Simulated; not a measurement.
# Geometry relaxation, with input and output: Mg6ClO6 (part 3 of 4)

Continued. System: Mg6ClO6 (slab, 26 atoms in the cell). Method: DFT PBE-D3(BJ), scalar-relativistic, plane waves, PAW, PAW set soft_1, no spin polarisation; cutoff 420 eV, 3×3×1 k-mesh, Gaussian smearing of 0.02 eV. The structure derives from an entry of the Crystallography Open Database. The input holds or restrains some coordinates. It belongs to a series of runs on one base structure; here: end point B relaxed.

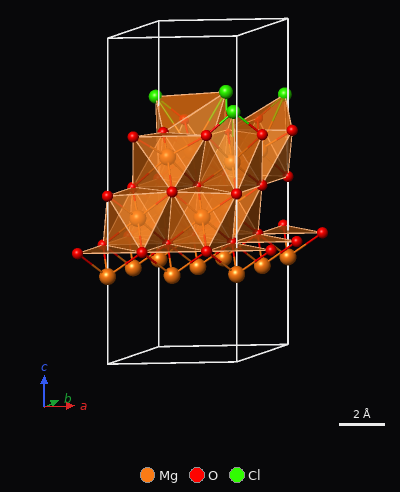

Figure 1. The geometry at step 7 of the log (polyhedral view of the cell of the calculation, with the vacuum cut short, seen slightly off an axis; polyhedra are completed across the faces of the cell).

Trajectory as extended XYZ, continued:
```
26
Lattice="5.7940 0.0000 0.0000 2.8970 5.0178 0.0000 0.0000 0.0000 18.9135" Properties=species:S:1:pos:R:3:forces:R:3 step=2 energy=-32074.36350
Mg    0.0000    0.0000    1.0000   -0.0029   0.0147  -0.8906
O     4.3455    4.1815    2.1827    0.0577   0.0122  -0.0317
Mg    1.4485    2.5089    1.0000   -0.0092  -0.0048  -0.8879
O     2.8970    1.6726    2.1827    0.0328  -0.0251  -0.0306
Mg    2.8970    0.0000    1.0000    0.0046   0.0020  -0.9237
O     7.2425    4.1815    2.1827   -0.0333   0.0310  -0.0239
Mg    4.3455    2.5089    1.0000    0.0110  -0.0091  -0.8917
O     5.7940    1.6726    2.1827   -0.0047   0.0190  -0.1899
Mg    5.7958    3.3489    3.3877    0.0034  -0.0814   0.5311
O     7.2447    2.5063    4.5490   -0.2758  -0.1653  -0.5865
Mg    4.3462    0.8370    3.3884    0.0963   0.0387   0.5913
O     5.8013    0.0118    4.5554   -0.0082   0.2849  -0.6818
Mg    2.9001    3.3477    3.3905    0.0094   0.0205   0.6982
O     4.3541    2.5092    4.5607    0.3712  -0.1198  -0.5472
Mg    1.4524    0.8361    3.3858   -0.0856   0.0348   0.5832
O     2.9000    0.0056    4.5847    0.0026   0.0833  -0.1911
Mg    2.8956    1.6953    5.7897    0.0342   1.1844   1.4775
O     4.3724    0.8412    6.9268    1.0470  -0.3540   0.6416
Mg    4.3368    4.1727    5.7862   -0.6472  -0.5855   1.5426
O     5.8141    3.3557    6.9258    0.5622   0.3074   0.3208
Mg    5.8079    1.6916    5.7540    0.0248   0.5043   0.0836
O     1.4343    0.8260    6.9577   -0.8367  -0.4174   0.7388
Mg    7.2708    4.1694    5.7720    0.7040  -0.5726   1.2083
O     2.9098    3.3420    6.8848    0.0823  -0.1520  -1.6248
Cl    6.3837    3.6693    8.5086   -0.9792  -0.4389  -0.2897
Cl    8.6807    5.5982    7.9903   -0.1607   0.3890  -0.6255
26
Lattice="5.7940 0.0000 0.0000 2.8970 5.0178 0.0000 0.0000 0.0000 18.9135" Properties=species:S:1:pos:R:3:forces:R:3 step=3 energy=-32075.07751
Mg    0.0000    0.0000    1.0000   -0.0070   0.0267  -0.5769
O     4.3455    4.1815    2.1827    0.0938   0.0142   0.1110
Mg    1.4485    2.5089    1.0000   -0.0109  -0.0114  -0.5696
O     2.8970    1.6726    2.1827    0.0506  -0.0324   0.1150
Mg    2.8970    0.0000    1.0000    0.0101   0.0102  -0.6268
O     7.2425    4.1815    2.1827   -0.0474   0.0426   0.1304
Mg    4.3455    2.5089    1.0000    0.0145  -0.0209  -0.5797
O     5.7940    1.6726    2.1827    0.0012   0.0319  -0.1576
Mg    5.7972    3.3528    3.4326    0.0171   0.0585   0.1468
O     7.2379    2.4983    4.5571   -0.0606  -0.0013   0.0198
Mg    4.3486    0.8386    3.4380   -0.0417  -0.0061   0.2124
O     5.8090    0.0308    4.5621   -0.0336   0.0204  -0.0362
Mg    2.9057    3.3494    3.4433    0.0232  -0.0158   0.2036
O     4.3766    2.5031    4.5765    0.0902  -0.0168  -0.0300
Mg    1.4558    0.8350    3.4321    0.0722  -0.0098   0.2048
O     2.9032    0.0139    4.6530    0.0215   0.0657   0.0045
Mg    2.8978    1.7411    5.9155    0.0952  -0.3825   0.2700
O     4.4219    0.8127    6.9958    0.7793  -0.1817   0.7086
Mg    4.3094    4.1427    5.8926    0.2490   0.1091   0.2170
O     5.8462    3.3787    6.9300    0.2114   0.0587   1.0004
Mg    5.8223    1.7156    5.7919   -0.0448   0.1029  -0.3242
O     1.4013    0.7987    7.0503   -0.5668  -0.1640   0.5758
Mg    7.3212    4.1437    5.8504   -0.1124   0.1787   0.0697
O     2.9104    3.3367    6.8316   -0.0042   0.0307   0.2264
Cl    6.2134    3.6311    8.5953   -0.6016  -0.1878  -0.7466
Cl    8.6741    5.6170    8.0674   -0.1983   0.2804  -0.5670
26
Lattice="5.7940 0.0000 0.0000 2.8970 5.0178 0.0000 0.0000 0.0000 18.9135" Properties=species:S:1:pos:R:3:forces:R:3 step=4 energy=-32075.30486
Mg    0.0000    0.0000    1.0000   -0.0065   0.0326  -0.4890
O     4.3455    4.1815    2.1827    0.0916   0.0197   0.4976
Mg    1.4485    2.5089    1.0000   -0.0141  -0.0174  -0.4978
O     2.8970    1.6726    2.1827    0.0333  -0.0487   0.4964
Mg    2.8970    0.0000    1.0000    0.0084   0.0132  -0.5559
O     7.2425    4.1815    2.1827   -0.0638   0.0395   0.4994
Mg    4.3455    2.5089    1.0000    0.0165  -0.0255  -0.5088
O     5.7940    1.6726    2.1827   -0.0012   0.0206   0.2146
Mg    5.7959    3.3527    3.4644    0.0179   0.0548  -0.1486
O     7.2318    2.4957    4.6008   -0.0387   0.0083   0.1654
Mg    4.3439    0.8385    3.4780   -0.0404  -0.0321  -0.1749
O     5.8023    0.0265    4.6001   -0.0111  -0.0079   0.1593
Mg    2.9044    3.3455    3.4811    0.0014  -0.0254  -0.0894
O     4.3751    2.4983    4.6164    0.0220   0.0085   0.1127
Mg    1.4576    0.8348    3.4741    0.0522  -0.0242  -0.1763
O     2.9012    0.0127    4.7055    0.0044   0.0468   0.1185
Mg    2.8935    1.7157    6.0150    0.0530  -0.2301   0.1180
O     4.4325    0.7798    7.0974    0.5774  -0.0121   0.3228
Mg    4.2990    4.1331    5.9522    0.0819  -0.0118   0.1347
O     5.8182    3.3723    7.0105    0.0900  -0.0909   0.1257
Mg    5.8112    1.7087    5.8209   -0.0208   0.1112  -0.0825
O     1.3656    0.7743    7.1407   -0.3319   0.0105   0.1405
Mg    7.3098    4.1333    5.9167   -0.0442  -0.0151   0.0760
O     2.8991    3.3235    6.9156   -0.0117   0.0381  -0.0767
Cl    6.0264    3.6391    8.6656   -0.2552  -0.0900  -0.1950
Cl    8.6599    5.6066    8.1351   -0.2090   0.2276  -0.1902
26
Lattice="5.7940 0.0000 0.0000 2.8970 5.0178 0.0000 0.0000 0.0000 18.9135" Properties=species:S:1:pos:R:3:forces:R:3 step=5 energy=-32075.36094
Mg    0.0000    0.0000    1.0000   -0.0054   0.0279  -0.4961
O     4.3455    4.1815    2.1827    0.0942   0.0282   0.6469
Mg    1.4485    2.5089    1.0000   -0.0204  -0.0131  -0.5195
O     2.8970    1.6726    2.1827    0.0151  -0.0691   0.6352
Mg    2.8970    0.0000    1.0000    0.0056   0.0064  -0.5957
O     7.2425    4.1815    2.1827   -0.0880   0.0368   0.6371
Mg    4.3455    2.5089    1.0000    0.0218  -0.0187  -0.5291
O     5.7940    1.6726    2.1827   -0.0040   0.0193   0.3262
Mg    5.7947    3.3558    3.4672    0.0080  -0.0075   0.0043
O     7.2206    2.4922    4.6300    0.0416   0.0413  -0.0448
Mg    4.3386    0.8379    3.4824    0.0187  -0.0186  -0.0547
O     5.7916    0.0182    4.6203    0.0152   0.0265   0.0110
Mg    2.9017    3.3396    3.4939   -0.0245  -0.0054   0.0071
O     4.3748    2.4972    4.6386   -0.0877   0.0095  -0.0548
Mg    1.4570    0.8342    3.4798   -0.0397  -0.0088  -0.0300
O     2.8949    0.0226    4.7469    0.0282  -0.0017   0.0244
Mg    2.8877    1.6971    6.0679   -0.0781  -0.0045   0.0902
O     4.4570    0.7767    7.1406    0.6789   0.0111   0.4571
Mg    4.2855    4.1313    5.9799   -0.0810  -0.0868   0.0087
O     5.8018    3.3524    7.0156   -0.0298  -0.0325   0.0040
Mg    5.7979    1.7040    5.8245    0.0395   0.0237  -0.1258
O     1.2822    0.7583    7.1738    0.0515   0.2839  -0.1095
Mg    7.2980    4.1288    5.9525    0.1023  -0.1116  -0.0266
O     2.8881    3.3227    6.9482   -0.0374  -0.1217  -0.0248
Cl    5.8761    3.5722    8.6760   -0.0391   0.3231   0.1072
Cl    8.6203    5.6515    8.2178   -0.5847  -0.3377  -0.3492
26
Lattice="5.7940 0.0000 0.0000 2.8970 5.0178 0.0000 0.0000 0.0000 18.9135" Properties=species:S:1:pos:R:3:forces:R:3 step=6 energy=-32075.41084
Mg    0.0000    0.0000    1.0000   -0.0020   0.0271  -0.5186
O     4.3455    4.1815    2.1827    0.0965   0.0337   0.7398
Mg    1.4485    2.5089    1.0000   -0.0210  -0.0155  -0.5445
O     2.8970    1.6726    2.1827    0.0018  -0.0852   0.7151
Mg    2.8970    0.0000    1.0000    0.0019   0.0067  -0.6283
O     7.2425    4.1815    2.1827   -0.1031   0.0343   0.7218
Mg    4.3455    2.5089    1.0000    0.0209  -0.0171  -0.5517
O     5.7940    1.6726    2.1827   -0.0038   0.0153   0.4049
Mg    5.7936    3.3561    3.4686   -0.0096  -0.0191   0.0288
O     7.2188    2.4912    4.6386    0.0047   0.0508  -0.0446
Mg    4.3361    0.8357    3.4833    0.0211  -0.0080  -0.0110
O     5.7878    0.0165    4.6291    0.0175   0.0022   0.0003
Mg    2.8986    3.3370    3.4991   -0.0149  -0.0013   0.0008
O     4.3678    2.4945    4.6440   -0.0366   0.0212  -0.0347
Mg    1.4569    0.8330    3.4832   -0.0427  -0.0103   0.0018
O     2.8952    0.0226    4.7686    0.0092  -0.0098  -0.0130
Mg    2.8860    1.6779    6.1063   -0.0942  -0.0862  -0.0391
O     4.4916    0.7631    7.1718    0.2004   0.1081  -0.0490
Mg    4.2729    4.1241    5.9913   -0.1175  -0.0119  -0.0891
O     5.7843    3.3639    7.0311   -0.0245   0.0189   0.1338
Mg    5.7935    1.7080    5.8203    0.0440  -0.0014  -0.0434
O     1.2454    0.7640    7.1851    0.0064   0.2572  -0.2754
Mg    7.2982    4.1155    5.9694    0.0504  -0.0680  -0.0968
O     2.8817    3.3059    6.9642   -0.0016  -0.0672   0.0160
Cl    5.7558    3.6413    8.6922    0.0706   0.0243  -0.0473
Cl    8.6031    5.6328    8.2405   -0.0721  -0.2009   0.2220
26
Lattice="5.7940 0.0000 0.0000 2.8970 5.0178 0.0000 0.0000 0.0000 18.9135" Properties=species:S:1:pos:R:3:forces:R:3 step=7 energy=-32075.42973
Mg    0.0000    0.0000    1.0000   -0.0015   0.0254  -0.5320
O     4.3455    4.1815    2.1827    0.0929   0.0370   0.6977
Mg    1.4485    2.5089    1.0000   -0.0203  -0.0150  -0.5528
O     2.8970    1.6726    2.1827   -0.0002  -0.0928   0.6681
Mg    2.8970    0.0000    1.0000    0.0016   0.0071  -0.6390
O     7.2425    4.1815    2.1827   -0.1031   0.0374   0.6735
Mg    4.3455    2.5089    1.0000    0.0193  -0.0165  -0.5609
O     5.7940    1.6726    2.1827   -0.0050   0.0111   0.3635
Mg    5.7924    3.3560    3.4645   -0.0068  -0.0037   0.0325
O     7.2204    2.4947    4.6285   -0.0154   0.0138  -0.0494
Mg    4.3369    0.8345    3.4777    0.0040  -0.0027   0.0229
O     5.7890    0.0171    4.6236    0.0067  -0.0064  -0.0326
Mg    2.8976    3.3372    3.4941   -0.0065  -0.0033   0.0077
O     4.3641    2.4952    4.6357    0.0154  -0.0053  -0.0288
Mg    1.4557    0.8323    3.4782   -0.0142  -0.0033   0.0229
O     2.8972    0.0189    4.7629    0.0032   0.0056  -0.0274
Mg    2.8881    1.6650    6.0967   -0.0527  -0.0581   0.0050
O     4.5232    0.7657    7.1662   -0.0917   0.0779  -0.1902
Mg    4.2682    4.1231    5.9814   -0.0743   0.0013  -0.0153
O     5.7839    3.3697    7.0291   -0.0271   0.0836   0.0709
Mg    5.7970    1.7151    5.8063   -0.0076  -0.0047   0.0203
O     1.2419    0.7866    7.1554    0.0297   0.0578  -0.1849
Mg    7.3046    4.1095    5.9610    0.0242  -0.0188  -0.0161
O     2.8839    3.2915    6.9560    0.0281   0.0015  -0.0036
Cl    5.7484    3.6503    8.6887    0.0687  -0.0028  -0.0691
Cl    8.6192    5.6188    8.2348    0.1331  -0.1255   0.3171
26
Lattice="5.7940 0.0000 0.0000 2.8970 5.0178 0.0000 0.0000 0.0000 18.9135" Properties=species:S:1:pos:R:3:forces:R:3 step=8 energy=-32075.43714
Mg    0.0000    0.0000    1.0000   -0.0022   0.0284  -0.4194
O     4.3455    4.1815    2.1827    0.0925   0.0292   0.4996
Mg    1.4485    2.5089    1.0000   -0.0212  -0.0169  -0.4441
O     2.8970    1.6726    2.1827    0.0053  -0.0885   0.4646
Mg    2.8970    0.0000    1.0000    0.0024   0.0070  -0.5242
O     7.2425    4.1815    2.1827   -0.1018   0.0337   0.4580
Mg    4.3455    2.5089    1.0000    0.0203  -0.0193  -0.4537
O     5.7940    1.6726    2.1827   -0.0078   0.0031   0.1712
Mg    5.7928    3.3530    3.4647   -0.0172   0.0224   0.1814
O     7.2214    2.4942    4.6217   -0.0178   0.0362  -0.1349
Mg    4.3356    0.8337    3.4792    0.0213   0.0090   0.1615
O     5.7884    0.0135    4.6191    0.0059   0.0308  -0.1420
Mg    2.8977    3.3363    3.4909    0.0122  -0.0240   0.1626
O     4.3659    2.4929    4.6367   -0.0056   0.0291  -0.1658
Mg    1.4573    0.8318    3.4805   -0.0287  -0.0136   0.1466
O     2.8997    0.0185    4.7520   -0.0038  -0.0327  -0.1420
Mg    2.8766    1.6529    6.1001   -0.0311   0.0240   0.1338
O     4.5107    0.7763    7.1528    0.0498   0.0163  -0.0266
Mg    4.2556    4.1272    5.9775    0.0464   0.0244   0.1319
O     5.7850    3.3973    7.0219   -0.0006  -0.0580  -0.0976
Mg    5.7994    1.7248    5.8165    0.0209  -0.0257   0.1063
O     1.2544    0.7927    7.1324   -0.0503   0.0568  -0.1087
Mg    7.3181    4.1134    5.9520   -0.1396  -0.0112   0.0584
O     2.8809    3.2874    6.9570    0.0390  -0.0285  -0.0637
Cl    5.7786    3.6356    8.6797    0.0401   0.1221   0.0689
Cl    8.5812    5.6223    8.2546    0.0714  -0.1542  -0.0217
26
Lattice="5.7940 0.0000 0.0000 2.8970 5.0178 0.0000 0.0000 0.0000 18.9135" Properties=species:S:1:pos:R:3:forces:R:3 step=9 energy=-32075.44880
Mg    0.0000    0.0000    1.0000   -0.0036   0.0272  -0.3488
O     4.3455    4.1815    2.1827    0.0868   0.0276   0.4090
Mg    1.4485    2.5089    1.0000   -0.0224  -0.0148  -0.3694
O     2.8970    1.6726    2.1827    0.0096  -0.0860   0.3761
Mg    2.8970    0.0000    1.0000    0.0041   0.0064  -0.4496
O     7.2425    4.1815    2.1827   -0.0949   0.0361   0.3579
Mg    4.3455    2.5089    1.0000    0.0212  -0.0194  -0.3824
O     5.7940    1.6726    2.1827   -0.0099   0.0034   0.0821
Mg    5.7919    3.3542    3.4693   -0.0056   0.0319   0.1049
O     7.2215    2.4979    4.6122   -0.0086   0.0164  -0.0714
Mg    4.3371    0.8338    3.4830    0.0126   0.0100   0.1109
O     5.7906    0.0146    4.6131   -0.0092   0.0154  -0.1113
Mg    2.8982    3.3358    3.4932    0.0157  -0.0200   0.1204
O     4.3675    2.4943    4.6310    0.0073   0.0123  -0.0976
Mg    1.4565    0.8317    3.4837   -0.0065  -0.0025   0.0974
O     2.9020    0.0163    4.7390    0.0056  -0.0143  -0.0843
Mg    2.8782    1.6437    6.0998    0.0359   0.0460   0.1373
O     4.5300    0.7787    7.1472    0.1002  -0.0165   0.0314
Mg    4.2551    4.1300    5.9744    0.1040   0.0332   0.1218
O     5.7917    3.4125    7.0194    0.0053  -0.0716  -0.1203
Mg    5.8047    1.7322    5.8199   -0.0170  -0.0170   0.0745
O     1.2704    0.8077    7.1017   -0.0199  -0.0603  -0.0803
Mg    7.3243    4.1129    5.9450   -0.1201   0.0235   0.0745
O     2.8866    3.2814    6.9500    0.0258  -0.0055  -0.0774
Cl    5.8197    3.6568    8.6748   -0.0134   0.0403   0.0741
Cl    8.6026    5.5973    8.2521   -0.1035  -0.0018   0.0204
26
Lattice="5.7940 0.0000 0.0000 2.8970 5.0178 0.0000 0.0000 0.0000 18.9135" Properties=species:S:1:pos:R:3:forces:R:3 step=11 energy=-32075.48849
Mg    0.0000    0.0000    1.0000   -0.0102   0.0199   0.4556
O     4.3455    4.1815    2.1827    0.0893   0.0039  -0.3006
Mg    1.4485    2.5089    1.0000   -0.0303  -0.0025   0.4215
O     2.8970    1.6726    2.1827    0.0359  -0.0498  -0.2903
Mg    2.8970    0.0000    1.0000    0.0117  -0.0007   0.3477
O     7.2425    4.1815    2.1827   -0.0891   0.0240  -0.4542
Mg    4.3455    2.5089    1.0000    0.0303  -0.0157   0.3864
O     5.7940    1.6726    2.1827   -0.0150   0.0273  -0.6098
Mg    5.7921    3.3638    3.5289    0.0229   0.0633  -0.2171
O     7.2140    2.5118    4.5983    0.0744   0.0831   0.1677
Mg    4.3388    0.8403    3.5469    0.0483   0.0272  -0.2087
O     5.7870    0.0014    4.5882    0.0041  -0.0459   0.1590
Mg    2.9045    3.3227    3.5509    0.0212  -0.0232  -0.1168
O     4.3897    2.5001    4.6400   -0.1206   0.0806   0.1518
Mg    1.4595    0.8348    3.5499   -0.0066   0.0095  -0.1199
O     2.9191    0.0213    4.6982   -0.0187  -0.0994   0.1593
Mg    2.8569    1.5813    6.2407    0.5217   0.1370  -0.0058
O     4.5377    0.7961    7.1564    0.0455  -0.1312   0.1399
Mg    4.2378    4.1576    6.0182    0.3491   0.0102  -0.0938
O     5.8124    3.4917    7.0152    0.0449  -0.3523   0.2925
Mg    5.8185    1.7588    5.9137   -0.0890  -0.0102  -0.1817
O     1.3042    0.8139    6.9752    0.1574  -0.0197   0.1826
Mg    7.3534    4.1255    5.9554   -0.2046   0.1836  -0.0717
O     2.8937    3.2731    6.9715   -0.0563   0.0181  -0.0423
Cl    5.9382    3.6466    8.6777   -0.1709  -0.0103  -0.1675
Cl    8.4481    5.5282    8.4219   -0.6460   0.0725   0.0178
26
Lattice="5.7940 0.0000 0.0000 2.8970 5.0178 0.0000 0.0000 0.0000 18.9135" Properties=species:S:1:pos:R:3:forces:R:3 step=12 energy=-32075.53633
Mg    0.0000    0.0000    1.0000   -0.0052   0.0209   0.4735
O     4.3455    4.1815    2.1827    0.0938   0.0026  -0.2924
Mg    1.4485    2.5089    1.0000   -0.0271  -0.0084   0.4215
O     2.8970    1.6726    2.1827    0.0346  -0.0482  -0.2743
Mg    2.8970    0.0000    1.0000    0.0063   0.0020   0.3505
O     7.2425    4.1815    2.1827   -0.0868   0.0193  -0.4376
Mg    4.3455    2.5089    1.0000    0.0291  -0.0140   0.3885
O     5.7940    1.6726    2.1827   -0.0082   0.0310  -0.6017
Mg    5.7967    3.3627    3.5240   -0.0136  -0.0007   0.0410
O     7.2153    2.5058    4.6170    0.0255   0.1052   0.0333
Mg    4.3368    0.8432    3.5482    0.0543   0.0122  -0.0750
O     5.7828   -0.0009    4.5963    0.0636  -0.0045   0.1235
Mg    2.9066    3.3194    3.5545    0.0143  -0.0217   0.0192
O     4.3920    2.4960    4.6537   -0.1245   0.1424   0.0050
Mg    1.4636    0.8369    3.5564   -0.0522  -0.0249  -0.0096
O     2.9179    0.0203    4.7142   -0.0486  -0.0966  -0.0148
Mg    2.8536    1.5993    6.2828   -0.0065   0.0915  -0.2628
O     4.4488    0.7963    7.1350    0.3623  -0.1857  -0.0805
Mg    4.2435    4.1578    6.0249    0.2075   0.0109  -0.1776
O     5.7906    3.4592    7.0110    0.1824  -0.3761   0.1143
Mg    5.8081    1.7288    5.9382    0.1627   0.0411  -0.3552
O     1.3089    0.7855    7.0328   -0.0294   0.2724  -0.0867
Mg    7.3382    4.1311    5.9522   -0.3536   0.0057  -0.1596
O     2.8773    3.2971    6.9763   -0.0546   0.1431   0.0871
Cl    5.8775    3.6542    8.6588   -0.0862   0.0030   0.1739
Cl    8.3338    5.5741    8.4043   -0.3413  -0.1220   0.6020
26
Lattice="5.7940 0.0000 0.0000 2.8970 5.0178 0.0000 0.0000 0.0000 18.9135" Properties=species:S:1:pos:R:3:forces:R:3 step=13 energy=-32075.68543
Mg    0.0000    0.0000    1.0000   -0.0048   0.0030   0.6752
O     4.3455    4.1815    2.1827    0.0711   0.0026  -0.5306
Mg    1.4485    2.5089    1.0000   -0.0159   0.0034   0.6255
O     2.8970    1.6726    2.1827    0.0370  -0.0230  -0.4728
Mg    2.8970    0.0000    1.0000    0.0065  -0.0003   0.5617
O     7.2425    4.1815    2.1827   -0.0641   0.0299  -0.6956
Mg    4.3455    2.5089    1.0000    0.0175  -0.0015   0.5793
O     5.7940    1.6726    2.1827   -0.0105   0.0475  -0.7774
Mg    5.7950    3.3672    3.5356   -0.0412  -0.0002  -0.1586
O     7.2159    2.5220    4.6035   -0.0102   0.0205   0.1349
Mg    4.3403    0.8523    3.5590   -0.0028  -0.0167  -0.1551
O     5.7864    0.0074    4.5892   -0.0202  -0.0341   0.1352
Mg    2.9090    3.3214    3.5770    0.0179   0.0457  -0.1808
O     4.3875    2.5107    4.6503   -0.0128  -0.0338   0.1623
Mg    1.4615    0.8426    3.5701    0.0346  -0.0281  -0.1556
O     2.9164    0.0110    4.6805    0.0495  -0.0411   0.1715
Mg    2.8542    1.6211    6.3095    0.4839   0.1974  -0.3999
O     4.4350    0.7765    7.1042    0.5357  -0.0665   0.3155
Mg    4.2641    4.1818    6.0249    0.2145   0.0341  -0.0716
O     5.7854    3.3905    7.0242    0.0699   0.0377   0.3528
Mg    5.8407    1.6947    5.9419   -0.2070  -0.0569  -0.2360
O     1.3581    0.8113    6.9953   -0.2186  -0.1436   0.1038
Mg    7.3052    4.1327    5.9412   -0.1990   0.1262  -0.1203
O     2.8731    3.3397    6.9587    0.0055   0.0759   0.2675
Cl    5.8215    3.5799    8.6767   -0.0494  -0.1391  -0.2156
Cl    8.1670    5.5488    8.5118   -0.6859  -0.0390   0.0855
```

Cost: the PBE-D3(BJ) relaxation behind this (26 atoms in its input) took 5.9 min on 4 threads of Arm Neoverse V1, with a peak memory of 1.9 GiB. Command: `dft run input.yaml --threads 4 --pin off --max-ram 10240MiB --backend cpu --events-out ev --progress --plain --runs-dir out`. The host was shared, so the time is rough. The program was a development build.
